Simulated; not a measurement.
# Single-point calculation of C$_{4}$H$_{8}$CuN$_{4}$ (charge +1)

System: C$_{4}$H$_{8}$CuN$_{4}$ (Cu(en)(CN)2), charge +1, multiplicity 3.
Method: UKS PBE0-D4/def2-TZVP.

The geometry comes from this level: PBE-D4/def2-SVP.

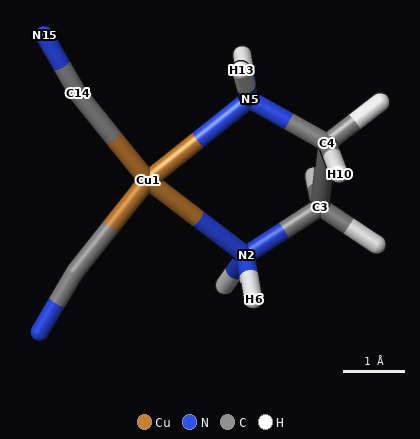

The structure as given in the input (stick view, seen at a tilt; atoms are numbered from 1 in the order of the input). Sticks mark near contacts. Bond lengths as drawn: Cu–N 2.15 Å, C–C 1.53 Å, C–Cu 1.94 Å, C–H 1.11 Å, C–N 1.18 to 1.47 Å and H–N 1.03 Å.

Input
```yaml
crystal:
  periodic: [false, false, false]
  atoms:
    - {symbol: Cu, position_ang: [-0.957033, -0.954429, -0.025089]}
    - {symbol: N, position_ang: [1.180173, -0.756735, 0.070599]}
    - {symbol: C, position_ang: [1.609241, 0.607469, -0.267686]}
    - {symbol: C, position_ang: [0.604431, 1.599090, 0.326164]}
    - {symbol: N, position_ang: [-0.751656, 1.184753, -0.060196]}
    - {symbol: H, position_ang: [1.427588, -1.027822, 1.032932]}
    - {symbol: H, position_ang: [1.576510, -1.484345, -0.538442]}
    - {symbol: H, position_ang: [2.638282, 0.847246, 0.079132]}
    - {symbol: H, position_ang: [1.613373, 0.698845, -1.373948]}
    - {symbol: H, position_ang: [0.665457, 1.572663, 1.434199]}
    - {symbol: H, position_ang: [0.856759, 2.636347, 0.014116]}
    - {symbol: H, position_ang: [-0.995663, 1.457859, -1.022973]}
    - {symbol: H, position_ang: [-1.494319, 1.568289, 0.538986]}
    - {symbol: C, position_ang: [-2.869245, -0.699404, -0.201677]}
    - {symbol: N, position_ang: [-3.999309, -0.373915, -0.289647]}
    - {symbol: C, position_ang: [-0.711702, -2.871278, 0.107788]}
    - {symbol: N, position_ang: [-0.392917, -4.004641, 0.175752]}
basis:
  gaussian: {orbitals: def2-TZVP}
total_charge: 1
magnetization: {spin_polarized: true, initial_magnetization: 2}
hamiltonian: {xc: pbe0, dispersion: d4}
scf: {omitted_lower_state_checks: [starts]}
output: {orbitals: {seedname: orbitals}}
```

Machine: 4 threads of Arm Neoverse V2, 23 GiB of memory available, shared host.

Launched with:
```bash
dft run in.yaml --threads 4 --pin off --events-out ev --progress --plain --max-ram 6963MiB
```

Output
```
Functional definition: PBE0
  name "PBE0"
  cite "Adamo & Barone, J. Chem. Phys. 110, 6158 (1999) doi:10.1063/1.478522"
  cite "Perdew, Burke & Ernzerhof, Phys. Rev. Lett. 77, 3865 (1996) doi:10.1103/PhysRevLett.77.3865"
  parent pbe
  parameter a = 0.25
  parameter kappa = 0.804
  parameter beta = 0.06672455060314922
  exchange = (1 - a)*pbe_x(kappa = kappa, mu = beta*pi^2/3) + a*exact_x
  correlation = pbe_c(beta = beta)
these checks for a lower state are left out or cut short: starts
2234 factors; their error is unknown
mean field evaluation 1: about -54835.4604 eV, gradient 7.5e1 eV
mean field evaluation 2: about -54737.6335 eV, gradient 2.5e2 eV
mean field evaluation 4: about -54850.9112 eV, gradient 3.3e1 eV
mean field evaluation 8: about -54853.8690 eV, gradient 1.6e0 eV
mean field evaluation 16: about -54853.9316 eV, gradient 5.5e-2 eV
mean field evaluation 32: about -54853.9319 eV, gradient 8.5e-3 eV
mean field -54853.93189390 eV, -2015.8448157705 hartree, gradient 9.2e-6 eV, S^2 2.013710; 0 other end points of the search recorded, 0 dependent functions left out
reference -54853.93193475 eV, -2015.8448172716 hartree; 45, 43 occupied and 296, 298 virtual orbitals, 2234 factors
Total energy: -54854.30125392 eV, -2015.8583895006 hartree
Checks for a lower state left out: starts
```

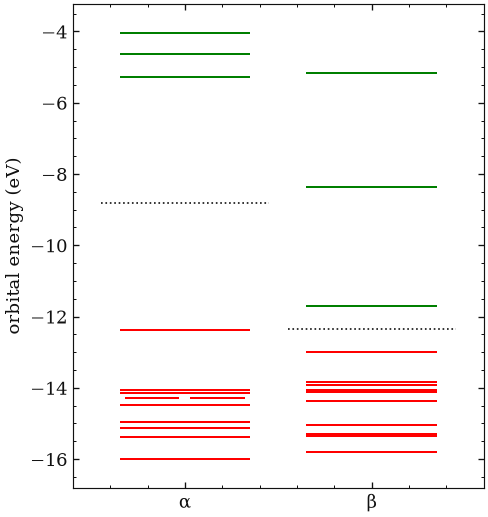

Orbital energies near the frontier for α and β spins; the dotted line parts filled from empty levels, and levels within 0.02 eV of each other stand side by side. α: highest filled −12.37 eV, lowest empty −5.28 eV, 7.09 eV apart; β: highest filled −12.99 eV, lowest empty −11.71 eV, 1.28 eV apart.

Summary

| quantity | value |
| --- | --- |
| outcome | converged |
| total energy | −54854.3013 eV |
| mean-field energy | −54853.9319 eV |
| dispersion energy | −0.3693 eV |
| ⟨S²⟩ | 2.014 |
| SCF solution under orbital rotations | stable |
| HOMO (either spin) | −12.37 eV |
| LUMO (either spin) | −11.71 eV |
| wall time | 2.2 min (CPU time 8.4 min) |
| peak memory | 1.9 GiB |
